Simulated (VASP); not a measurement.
# Vibrational modes of WP₂

WP₂ (space group Cmc2₁, No. 36), with a = 3.132 Å, b = 11.083 Å and c = 4.932 Å. Drawn is one of the zone-centre modes. The arrows give direction and relative size of each atom's displacement. Modes computed with LDA in VASP (12 × 12 × 8 k-points), at the computed lattice constants.

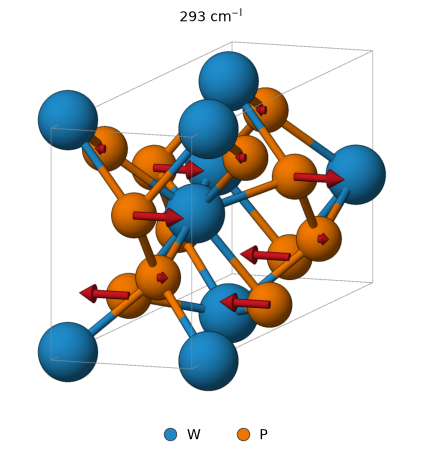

The mode at 293 cm⁻¹: only P atoms move.

The run (VASP, DFPT phonons, LDA, P2W, 6 atoms, k-mesh 12×12×8, cutoff 450 eV) took 19 min on 4 MPI ranks of Intel Xeon 6975P-C (Granite Rapids), shared host.
